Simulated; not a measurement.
# Lattice dynamics of La2O3 (P-3m1), part 2 of 2

Aim: the vibrations of La2O3 (P-3m1), their spectra, and whether the structure is stable.

DFT PBE, scalar-relativistic, plane waves, PAW; PAW set soft_1.

So far: Starting point; Relaxation. The relaxed cell has a = 3.941, c = 6.188 Å (conventional setting).

**3. Relaxing to small forces for the phonons**

Phonons need a cell at rest on their own settings, so the relaxation is repeated with tight tolerances on forces and stress, using the mesh and the filling of the phonon run that follows.

input.yaml

```yaml
crystal:
  lattice:
    - [3.9405868852, 0.0, 0.0]
    - [-1.9702934426, 3.4126483484, 0.0]
    - [0.0, 0.0, 6.1876321218]
  atoms:
    - { symbol: La, position: [0.6666666667, 0.3333333333, 0.7526355897] }
    - { symbol: La, position: [0.3333333333, 0.6666666667, 0.2473644103] }
    - { symbol: O, position: [0.6666666667, 0.3333333333, 0.3546622815] }
    - { symbol: O, position: [0.3333333333, 0.6666666667, 0.6453377185] }
    - { symbol: O, position: [0.0, 0.0, 0.0] }
kpoints:
  mp_grid: { grid: [6, 6, 4] }
hamiltonian:
  xc: pbe
  pseudopotentials: { kind: paw, paw: { folder: soft_1 } }
scf:
  occupations: { method: fixed }
output:
  forces: true
  stress: true
  eigenvalues: true
relax:
  adjacent_minimum: "off"
  f_tol: 0.001
  max_steps: 60
  cell: { stress_tol: 0.01 }
```

Started as:

```
$ dft run input.yaml --threads 4 --pin off --max-ram 15360MiB --backend cpu --events-out ev --progress --plain --runs-dir out
```

Numbers of over 12 decimals in the logs are rounded to 6 here.

The program printed:

```text
[...]
Crystal: 5 atoms, lattice volume = 83.210 Å³
Basis set: ecut = 420 eV, 1665 PW (Γ), exchange–correlation on 54×54×90 points (8 copies of the dense FFT grid, shifted against one another)
Bands: 25, of which v1, the nominal top of the filled ones, is band 20 counted from 1 (19 counted from 0)
Symmetry: 12 space group operations
[...]
k-points: 24 of 144
[...]
cell:  # Å, volume = 83.2150 Å³
    - [3.940576, 0, 0]
    - [-1.970288, 3.412639, 0]
    - [0, 0, 6.188018]
  atoms:
    - { symbol: La, position: [0.666667, 0.333333, 0.752627] }
    - { symbol: La, position: [0.333333, 0.666667, 0.247373] }
    - { symbol: O, position: [0.666667, 0.333333, 0.354687] }
    - { symbol: O, position: [0.333333, 0.666667, 0.645313] }
    - { symbol: O, position: [0, 0, 0] }
[key lines of the parts left out:]
SCF converged after 6 iterations
Free energy (F): -14212.497257 eV
Fermi energy:    9.399622 eV
P = ⅓ Tr σ = -0.0001 GPa (-0.001 kbar)
```

Wall time 7.9 s (4 threads of Arm Neoverse N1, shared host); peak memory 0.41 GiB.

Little changed from the start: no atom moved by 0.005 Å and no cell edge by 0.1 %.

This step gave:

```yaml
pressure: -1.01e-4 GPa
```

The largest force component left is 0.096 meV/Å and the pressure is 0.000 GPa, within the tolerances set. The cell now holds 16.64 Å³/atom.

**4. Zone-centre response**

The zone centre is the only wavevector solved here; it holds the modes that light can see, as far as symmetry allows. The response to a homogeneous field gives the Born charges and the dielectric tensor.

input.yaml, the sections that differ from step 3:

```yaml
crystal:
  lattice:
    - [3.9405764022, 0.0, 0.0]
    - [-1.9702882011, 3.4126392698, 0.0]
    - [0.0, 0.0, 6.1880180292]
  atoms:
    - { symbol: La, position: [0.6666666667, 0.3333333333, 0.7526269329] }
    - { symbol: La, position: [0.3333333333, 0.6666666667, 0.2473730671] }
    - { symbol: O, position: [0.6666666667, 0.3333333333, 0.3546873706] }
    - { symbol: O, position: [0.3333333333, 0.6666666667, 0.6453126294] }
    - { symbol: O, position: [0.0, 0.0, 0.0] }
output:
  eigenvalues: true
phonons:
  method: dfpt
  dielectric: true
  rigid_motions: translations
# kpoints, hamiltonian, scf: as in step 3
# relax: removed
```

The program printed:

```text
[...]
Crystal: 5 atoms, lattice volume = 83.215 Å³
Basis set: ecut = 420 eV, 1665 PW (Γ), exchange–correlation on 54×54×90 points (8 copies of the dense FFT grid, shifted against one another)
Bands: 25, of which v1, the nominal top of the filled ones, is band 20 counted from 1 (19 counted from 0)
Symmetry: 12 space group operations
k-points: 47 of 144 (irreducible under 2 space group operations, time reversal used)
[...]
SCF iter   1: F=—  HF=-14212.872472 eV  |F-HF|=—  |Δ(HF+E_count)|=         —  Δρ=6.19e-2  dr2=3.02e0  ethr=3.10e-3  ⟨swp⟩=4.0  Hψ=4767  notcnv=0  defer=65
[...]
SCF iter  12: F=-14212.497257 eV  HF=-14212.497257 eV  |F-HF|=7.28e-12  |Δ(HF+E_count)|=  5.13e-10  Δρ=1.83e-7  dr2=2.31e-11  ethr=1.00e-12  ⟨swp⟩=19.9  Hψ=9967  notcnv=0
SCF 1 converged in 12 iterations: F = -14212.497257 eV  dr2 = 2.31e-11
[...]
DFPT response loops at Γ: preconditioner auto → Resta (q_TF=auto, 2.415 Å⁻¹)  ε∞=4.0 (no band partly filled); β = 1.00, the filter's whole step (`scf.mixing.beta` (0.50) is not read by the response loops at its default; to damp them type it under 1.00, their step now; it binds the ground state too); Broyden in place of MSR1
── the response to a field inside a basis, on 6×6×4 k-points: an SCF that follows is theirs, and a resumed run solves both again ──
Bands: 21, of which v1, the nominal top of the filled ones, is band 20 counted from 1 (19 counted from 0)
k-points: 42 of 144 (irreducible under 4 space group operations)
[...]
Eigensolver: Dense (42 Hₖ)
SCF iter   1: F=—  HF=-14212.486385 eV  |F-HF|=—  |Δ(HF+E_count)|=         —  Δρ=2.34e-4  dr2=9.89e-6  ethr=1.00e-1
[...]
SCF iter   4: F=-14212.486390 eV  HF=-14212.486390 eV  |F-HF|=2.37e-8  |Δ(HF+E_count)|=   3.91e-7  Δρ=7.28e-6  dr2=4.07e-8  ethr=1.31e-9
SCF 1 converged in 4 iterations: F = -14212.486390 eV  dr2 = 4.07e-8
[...]
SCF converged after 12 iterations
Free energy (F): -14212.497257 eV
[...]
Internal energy: -14212.497257 eV  (E = F + TS)
E sigma→0 (E₀):  -14212.497257 eV
Fermi energy:    9.399619 eV
[...]
--- Band table (eV; the first three rows and the last of 47) ---
  k-point 0: bands = [... 16 lower, 7.7863, 9.0550, 9.0550, 9.3087, 13.6298, 13.9899, 13.9899, 14.4470, ... 1 higher]
  k-point 1: bands = [... 16 lower, 8.1297, 9.0205, 9.0950, 9.0950, 13.7699, 14.0398, 14.0398, 14.4466, ... 1 higher]
  k-point 2: bands = [... 16 lower, 8.4263, 8.6491, 9.1404, 9.1404, 13.9991, 14.0845, 14.0845, 14.2280, ... 1 higher]
  k-point 46: bands = [... 16 lower, 8.7540, 8.8807, 9.0635, 9.1684, 13.4744, 14.0417, 14.2846, 14.4042, ... 1 higher]
--- Phonons (Γ-DFPT): 6 representative perturbations + reference, on 47 of 144 k-points (Σ response iterations 23) ---
  k mesh reduced under 2 symmetry operations, with k and −k counted as one. Each operation leaves every solved perturbation unchanged. A smaller set is not considered because the run solves the response to a homogeneous field
  ASR residual: 1.913e-4 → 0.000e0 eV/Å²; symmetrization residual: 1.780e-6 eV/Å²
  ASR residual per site (eV/Å²): 3.40e-5 3.40e-5 9.82e-5 9.82e-5 1.91e-4
  Γ frequencies (cm⁻¹): 0.00 0.00 0.00 97.45 97.45 164.56 164.56 173.28 180.54 343.82 343.82 379.02 379.02 380.97 425.75
  ε∞ (high-frequency dielectric tensor):
        4.810500     0.000000     0.000000
        0.000000     4.810500    -0.000000
        0.000000    -0.000000     4.687071
  ε⁰ (static dielectric tensor: ions relaxed, cell fixed):
       30.553952     0.000000     0.000000
        0.000000    30.553952     0.000000
        0.000000     0.000000    31.042424
  ε⁰ − ε∞ (ionic part):
       25.743451     0.000000     0.000000
        0.000000    25.743451     0.000000
        0.000000     0.000000    26.355353
  softest optical mode at Γ: 97.45 cm⁻¹; the repairs (sum rule, projections) moved no ω² at Γ by more than (1.93 cm⁻¹)²
  Born effective charges Z* (e; rows j = field, columns β = displacement):
    site 0:
         4.21320   -0.00000    0.00000
        -0.00000    4.21320    0.00000
         0.00000    0.00000    3.81532
    site 1:
         4.21320   -0.00000   -0.00000
         0.00000    4.21320    0.00000
        -0.00000    0.00000    3.81532
    site 2:
        -2.86726   -0.00000    0.00000
        -0.00000   -2.86726   -0.00000
        -0.00000   -0.00000   -2.51768
    site 3:
        -2.86726   -0.00000    0.00000
        -0.00000   -2.86726   -0.00000
         0.00000   -0.00000   -2.51768
    site 4:
        -2.69187    0.00000   -0.00000
         0.00000   -2.69187    0.00000
        -0.00000   -0.00000   -2.59528
  Z* charge neutrality: 1.085e-3 e pre-enforcement
  solved inside a basis spanned on kpoints, on 6×6×4 k-points, its susceptibility summed on 10×10×6: ε∞ is read to err by 1.3e-2, Z* by 1.4e-2 e (field_mesh: kpoints solves on kpoints); Z* is corrected for what the basis lacks
  optical modes at Γ without the LO–TO term, one row a degenerate level:
      ω (cm⁻¹)  modes    IR ((D/Å)²/amu)
         97.45      2             0.0000
        164.56      2            46.7552
        173.28      1            30.4863
        180.54      1             0.0000
        343.82      2            33.3562
        379.02      2             0.0000
        380.97      1             0.0000
        425.75      1             2.3429
  optical modes at Γ + LO–TO along q̂ = [1.0000, 0.0000, 0.0000]:
      ω (cm⁻¹)  modes    IR ((D/Å)²/amu)
         97.45      2             0.0000
        164.56      1            23.3776
        173.28      1            30.4863
        180.54      1             0.0000
        265.63      1             1.7873
        343.82      1            16.6781
        379.02      2             0.0000
        380.97      1             0.0000
[...]
optical modes at Γ + LO–TO along q̂ = [0.0000, 1.0000, 0.0000]:
      ω (cm⁻¹)  modes    IR ((D/Å)²/amu)
[...]
379.02      2             0.0000
        380.97      1             0.0000
        425.75      1             2.3429
        536.80      1            38.2684
  optical modes at Γ + LO–TO along q̂ = [0.0000, 0.0000, 1.0000]:
      ω (cm⁻¹)  modes    IR ((D/Å)²/amu)
         97.45      2             0.0000
        164.56      2            46.7552
        180.54      1             0.0000
        343.82      2            33.3562
        379.02      2             0.0000
        380.97      1             0.0000
        386.23      1             7.5619
        491.57      1            25.2672
```

Wall time 1.9 min (4 threads); peak memory 0.81 GiB; 7.3 min of CPU time.

The column dr2 measures how far the density is from self-consistency, as an energy; F and HF (Harris–Foulkes) agree once it is small.

This step gave:

| Item | Value |
| --- | --- |
| sum-rule residual before enforcement | 1.91e-4 eV/Å² |
| miss of the charge sum rule | 0.001085 e |
| estimated error of the dielectric tensor | 0.01315 |
| estimated error of the Born charges | 0.01394 e |
| point group | -3m |
| highest optical mode at the zone centre (no LO-TO term) | 425.8 cm⁻¹ |
| lowest optical zone-centre mode | 97.45 cm⁻¹ |
| mean high-frequency dielectric constant | 4.769 |
| largest Born charge (third of the trace) | 4.081 e |
| mean static dielectric constant | 30.72 |
| top of the zone-centre spectrum with the field | 536.8 cm⁻¹ |

Without the LO-TO term. Patterns of degenerate modes are one choice out of their space. The modes at Γ (shares of kinetic energy by element, %):

```tsv
mode	frequency (cm⁻¹)	symmetry	La %	O %
1	0.0	acoustic	85	15
2	0.0	acoustic	85	15
3	0.0	acoustic	85	15
4	97.5	Eg	98	2
5	97.5	Eg	98	2
6	164.6	Eu	9	91
7	164.6	Eu	9	91
8	173.3	A2u	14	86
9	180.5	A1g	94	6
10	343.8	Eu	6	94
11	343.8	Eu	6	94
12	379.0	Eg	2	98
13	379.0	Eg	2	98
14	381.0	A1g	6	94
15	425.8	A2u	1	99
```

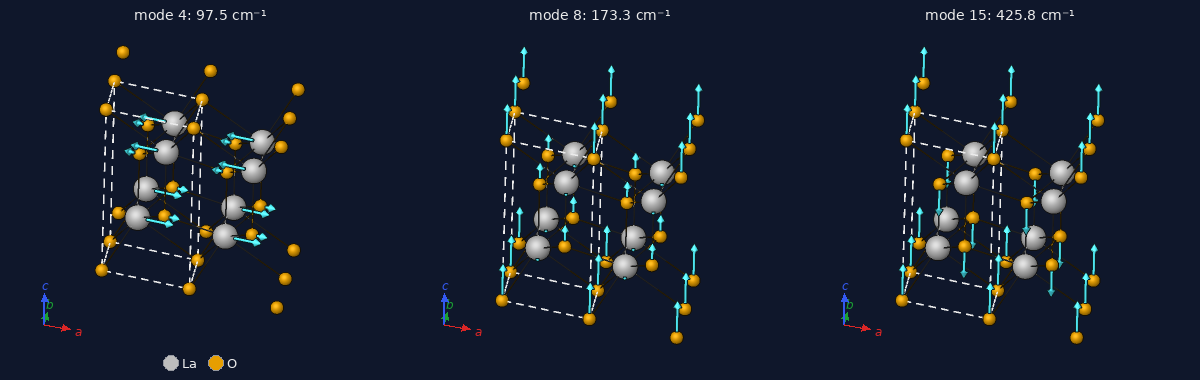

Displacement patterns of modes 4, 8 and 15 at Γ; arrows are exaggerated. Bonds to atoms that aren't drawn are left out. 2×2×1 cells are drawn. Some periodic images of atoms are drawn too.

Optical modes at the zone centre, without and with the macroscopic field of the longitudinal modes; each column is sorted by frequency, so a row need not hold one and the same mode. Modes with and without the field, by row:

```tsv
rank among optical modes	no field (cm⁻¹)	q along (1, 0, 0) (cm⁻¹)	q along (0, 0, 1) (cm⁻¹)
1	97.5	97.5	97.5
2	97.5	97.5	97.5
3	164.6	164.6	164.6
4	164.6	173.3	164.6
5	173.3	180.5	180.5
6	180.5	265.6	343.8
7	343.8	343.8	343.8
8	343.8	379	379
9	379	379	379
10	379	381	381
11	381	425.8	386.2
12	425.8	536.8	491.6
```

Born charge (rows field, columns displacement) (e), principal values of the symmetric part by kind of site:

```tsv
atom	atoms with these values	low	middle	high	mean
La1	2	3.82	4.21	4.21	4.08
O3	2	-2.87	-2.87	-2.52	-2.75
O5	1	-2.69	-2.69	-2.60	-2.66
```

In full for O3:

```
-2.87  0.00  0.00
 0.00 -2.87  0.00
 0.00  0.00 -2.52
```

High-frequency dielectric tensor:

```
4.81 0.00 0.00
0.00 4.81 0.00
0.00 0.00 4.69
```

Static dielectric tensor (ions relaxed, fixed cell):

```
30.55  0.00  0.00
 0.00 30.55  0.00
 0.00  0.00 31.04
```

Transverse modes. Lines of the infrared spectrum (strongest = 100):

```tsv
position (cm⁻¹)	label	relative intensity
97	Eg	0.0
165	Eu	100
173	A2u	65
180	A1g	0.0
344	Eu	71
379	Eg	0.0
381	A1g	0.0
426	A2u	5.0
```

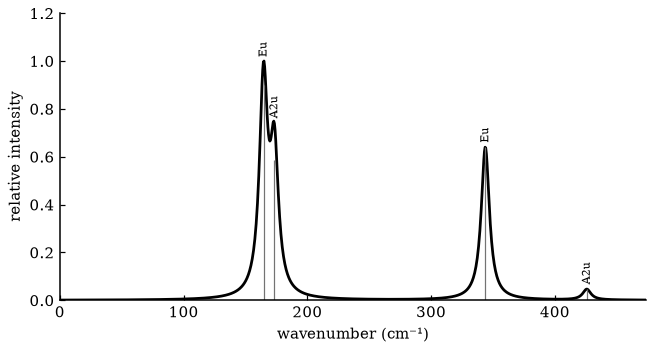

The infrared spectrum, broadened with Lorentzians of width 8 cm⁻¹; bars mark the lines.

Before it was imposed, the acoustic sum rule was missed by 1.9e-4 eV/Å² and the charge sum rule by 0.0011 e. Small misses are needed for a sound result but don't prove that mesh and cutoff are converged. The lowest optical mode is real, 97.5 cm⁻¹.

**5. Outcome**

```
space group after relaxation (within 0.01 Å)            : P-3m1
volume per atom                                         : 16.6 Å³
gap on the k-mesh                                       : 3.83 eV
highest optical mode at the zone centre (no LO-TO term) : 426 cm⁻¹
top of the zone-centre spectrum with the field          : 537 cm⁻¹
lowest optical zone-centre mode                         : 97.5 cm⁻¹
mean high-frequency dielectric constant                 : 4.77
mean static dielectric constant                         : 30.7
largest Born charge (third of the trace)                : 4.08 e
imaginary modes at Γ (the only wavevector solved)       : none
```

What this shows: The structure is stable against zone-centre distortions, since no mode there is imaginary; other wavevectors were not solved, so zone-boundary instabilities are untested. Without the field, the optical modes at Γ span 97 to 426 cm⁻¹. No dispersion was computed. The highest mode in this list at Γ, 425.8 cm⁻¹, is mostly motion of O (99 % of the kinetic energy). With the macroscopic field of the longitudinal modes the top of the zone-centre spectrum lies at 537 cm⁻¹, against 426 cm⁻¹ without it. Lattice motion raises the mean dielectric constant from 4.769 to 30.72. The strongest infrared line is at 165 cm⁻¹. Spin-orbit coupling is left out, which can matter for the heavy elements here. These are harmonic frequencies at zero temperature: anharmonic shifts, linewidths and thermal expansion are left out.

[Logs are printed without paths, hosts, clocks, repeated set-up lines and the standing remarks that a program may print on its own settings, such as how far it seeks lower states.]

[Hosts, paths, dates, database ids (printed as entryN), source tags and the programs' standing remarks are cut or masked in the printed files.]
